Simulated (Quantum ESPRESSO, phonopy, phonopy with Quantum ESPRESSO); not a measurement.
# NaH (Fm-3m): phonons against volume, part 8 of 8

Which modes of NaH drive its thermal expansion?

Quantum ESPRESSO 7.5; DFT PBEsol, scalar-relativistic, plane waves, GBRV ultrasoft pseudopotentials.

So far. Step 25 (Self-consistent run, V/V0 1.05): The run ends at a pressure of -1.07 GPa. Step 26 (Zone-centre response): The Born charges sum to zero within 3.3e-4 e; the rest is removed before use. Acoustic frequencies in this log differ from zero by the error of the sum rule, which ph.x does not impose. This version of ph.x has a suspected fault in its gradient-corrected response, so the tensors carry some doubt.

## Step 28: Phonons, V/V0 1.05 (continued)

Phonopy, LO-TO term from ph.x's tensors. The phonon branches at the labelled points (cm⁻¹):

| point | branch 1 | branch 2 | branch 3 | branch 4 | branch 5 | branch 6 |
| --- | --- | --- | --- | --- | --- | --- |
| Γ | 0 | 0 | 0 | 472 | 472 | 860 |
| X | 134 | 134 | 191 | 639 | 639 | 803 |
| U | 127 | 170 | 181 | 613 | 702 | 746 |
| jump to K | 127 | 170 | 181 | 613 | 703 | 746 |
| Γ | 0 | 0 | 0 | 472 | 472 | 860 |
| L | 115 | 115 | 230 | 543 | 543 | 843 |
| W | 146 | 170 | 170 | 650 | 711 | 711 |
| X | 134 | 134 | 191 | 639 | 639 | 803 |

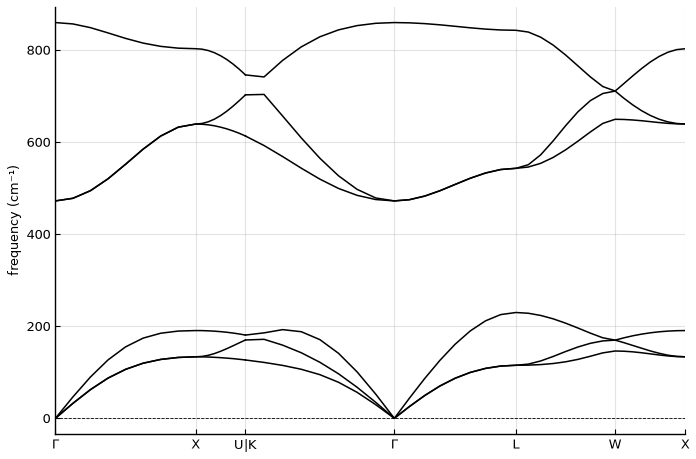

Phonon branches along the path.

No mode is imaginary beyond numerical noise along the path. The highest zone-centre mode (no LO–TO term) moved by -9.2 % for a volume change of +5.0 %.

The time given is that of the 2 pw.x runs on displaced cells behind this step.

## Step 29: Mode Grüneisen parameters

This step: DFT PBEsol, scalar-relativistic, plane waves, GBRV ultrasoft pseudopotentials (phonopy 4.10.0).

Numbers from this step:

| Quantity | Value |
| --- | --- |
| share of modes with a negative Grüneisen parameter | 0 |

Mean Grüneisen, by row:

| T (K) | heat-capacity-weighted mean | root mean square |
| --- | --- | --- |
| 50 | 1.152 | 1.209 |
| 100 | 1.152 | 1.195 |
| 200 | 1.176 | 1.215 |
| 300 | 1.186 | 1.224 |
| 500 | 1.185 | 1.222 |
| 800 | 1.181 | 1.218 |

Table of mean mode Grueneisen parameter by wavenumber:

| wavenumber (cm⁻¹) | mean mode Grueneisen parameter |
| --- | --- |
| 15 | 1.2 |
| 74 | 0.956 |
| 134 | 1.2 |
| 223 | 0.938 |
| 283 | - |
| 342 | - |
| 402 | - |
| 491 | - |
| 550 | 1.73 |
| 610 | 1.46 |
| 669 | 1.26 |
| 758 | 1.01 |
| 818 | 0.881 |
| 877 | 0.788 |

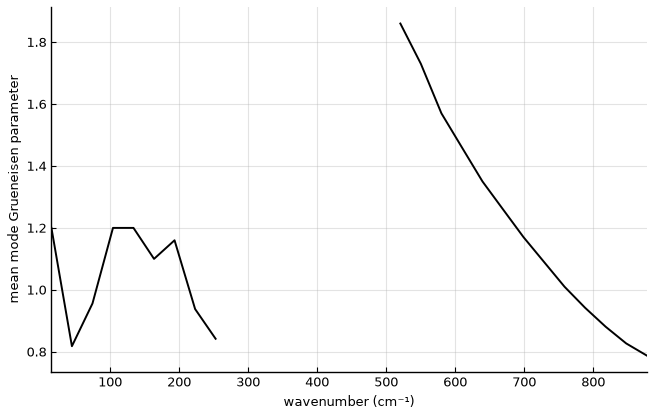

Mean mode Grueneisen parameter, plotted against wavenumber.

Volume series, by row:

| V/V0 | V (Å³/atom) | pressure (GPa) | E - E0 (meV/atom) | gap (eV) | zero-point energy (meV/atom) | lowest on the path (cm⁻¹) | highest at Gamma without the LO-TO term (cm⁻¹) |
| --- | --- | --- | --- | --- | --- | --- | --- |
| 0.97 | 13.36 | 0.778 | 1.107 | 3.649 | 82.14 | 0 | 550.7 |
| 0.985 | 13.57 | 0.376 | 0.308 | 3.626 | 80.7 | 0 | 535.4 |
| 1 | 13.77 | 0.001 | 0 | 3.602 | 79.3 | 0 | 520.2 |
| 1.015 | 13.98 | -0.347 | 0.169 | 3.579 | 77.93 | 0 | 505.5 |
| 1.03 | 14.19 | -0.672 | 0.762 | 3.557 | 76.59 | 0 | 491.1 |
| 1.05 | 14.46 | -1.07 | 2.179 | 3.528 | 74.86 | 0 | 472.2 |

Optical frequency at Gamma without the LO-TO term, mode 4 against V/V0:

| V/V0 | optical frequency at Gamma without the LO-TO term, mode 4 (cm⁻¹) |
| --- | --- |
| 0.9700 | 551 |
| 0.9850 | 535 |
| 1.0000 | 520 |
| 1.0150 | 506 |
| 1.0300 | 491 |
| 1.0500 | 472 |

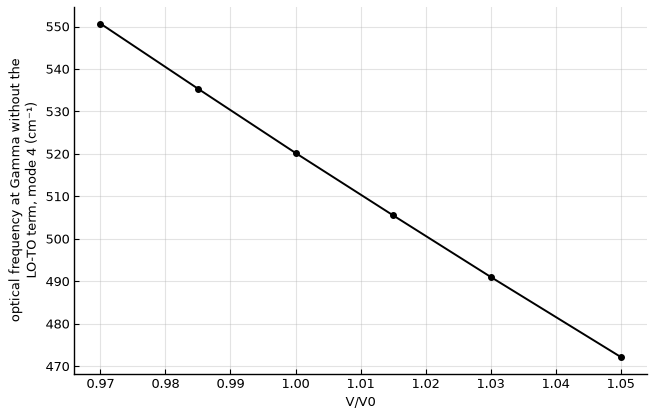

Optical frequency at Gamma without the LO-TO term, mode 4 against V/V0.

Grüneisen at points, by row:

| point | branch | frequency (cm⁻¹) | mode Grüneisen parameter |
| --- | --- | --- | --- |
| Γ | 4 | 520.2 | 1.91 |
| Γ | 6 | 891.9 | 0.76 |
| X | 1 | 139.6 | 0.82 |
| X | 3 | 205.1 | 1.38 |
| X | 4 | 679.6 | 1.25 |
| X | 6 | 836.6 | 0.85 |
| U | 1 | 134.7 | 1.18 |
| U | 2 | 179.4 | 1.04 |
| U | 3 | 192.8 | 1.21 |
| U | 4 | 654.2 | 1.31 |
| U | 5 | 739.8 | 1.06 |
| U | 6 | 781.6 | 0.96 |
| K | 1 | 134.7 | 1.18 |
| K | 2 | 179.4 | 1.04 |
| K | 3 | 192.8 | 1.21 |
| K | 4 | 654.2 | 1.31 |
| K | 5 | 739.8 | 1.06 |
| K | 6 | 781.6 | 0.96 |
| L | 1 | 124.6 | 1.57 |
| L | 3 | 239.5 | 0.84 |
| L | 4 | 586.4 | 1.54 |
| L | 6 | 875.9 | 0.79 |
| W | 1 | 155.8 | 1.29 |
| W | 2 | 180.1 | 1.1 |
| W | 4 | 688.5 | 1.19 |
| W | 5 | 747.8 | 1.04 |

## Step 30: Free-energy fit

Table of energy (each curve on its own zero) by volume; values in meV/atom:

| volume (Å³/atom) | static | F at 0 K | F at 300 K | F at 600 K |
| --- | --- | --- | --- | --- |
| 13.360 | 1.11 | 4.66 | 6.07 | 8.93 |
| 13.566 | 0.31 | 2.42 | 3.3 | 5.06 |
| 13.773 | 0 | 0.71 | 1.04 | 1.68 |
| 13.980 | 0.17 | -0.48 | -0.71 | -1.19 |
| 14.186 | 0.76 | -1.23 | -2.03 | -3.66 |
| 14.462 | 2.18 | -1.55 | -3.13 | -6.29 |

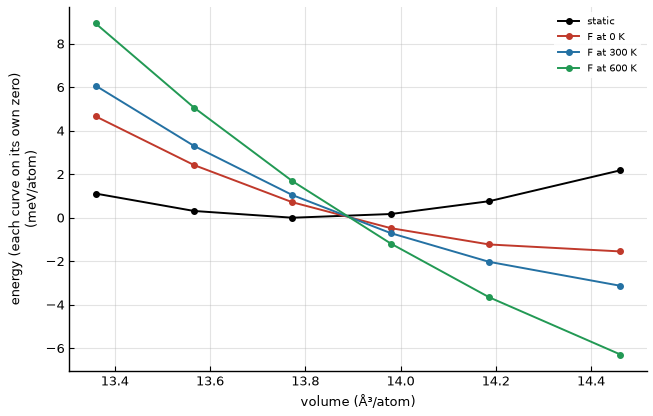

Energy (each curve on its own zero) against volume.

## Step 31: Summary of results

| Item | Value |
| --- | --- |
| mean mode Grüneisen parameter at 300 K | 1.19 |

In words: The free-energy minimum reaches the edge of the computed volumes already at low temperature, so no expansion is given. The heat-capacity-weighted Grüneisen parameter goes from 1.15 at 50 K to 1.18 at 800 K. Weighting γ by the density of states and each mode's heat capacity at 300 K, modes below 300 cm⁻¹ give about 66 % of the sum of γC that drives the expansion, those up to 600 cm⁻¹ 11 % and the rest 23 %. Among the labelled points γ is largest for branch 4 at Γ (520 cm⁻¹, 1.9) and smallest for branch 6 at Γ (892 cm⁻¹, 0.76). The supercell is small: only its own wavevectors are exact, and branches between them are interpolated and can be misplaced.

Wall times in the study that this comes from, which may hold more runs than are used here (PBEsol, NaH, cutoff 45 Ry), on shared hosts:

| program | run | atoms | k-mesh | supercell | hardware | runs | wall time |
| --- | --- | --- | --- | --- | --- | --- | --- |
| Quantum ESPRESSO's pw.x | SCF | 2 | 6×6×6 | – | 8 MPI ranks of Intel Xeon at 2.70GHz | 1 | 2.6 s |
| Quantum ESPRESSO's pw.x | cell relaxation | 2 | 8×8×8 | – | 8 MPI ranks of Intel Xeon at 2.70GHz | 1 | 11 s |
| Quantum ESPRESSO's pw.x | SCF | 2 | 8×8×8 | – | 8 MPI ranks of Intel Xeon at 2.70GHz | 6 | 2.8 to 3.9 s each |
| Quantum ESPRESSO's ph.x | phonons by linear response | 2 | 8×8×8 | – | 8 MPI ranks of Intel Xeon at 2.70GHz | 6 | 22 to 27 s each |
| Quantum ESPRESSO's pw.x | SCF | 16 in the unit cell | 3×3×3 | 2×2×2 | 4 MPI ranks of Intel Xeon at 2.70GHz | 7 | 25 to 37 s each |

Each time is that of one step. Some steps read the files of earlier runs, which need not all be listed here.

[Hosts, paths, dates, database ids (printed as entryN), source tags and the programs' standing remarks are cut or masked in the printed files.]

[A step with changed settings may run another functional than the one named; its input shows which.]

[Of the runs on displaced cells, only some may be shown.]
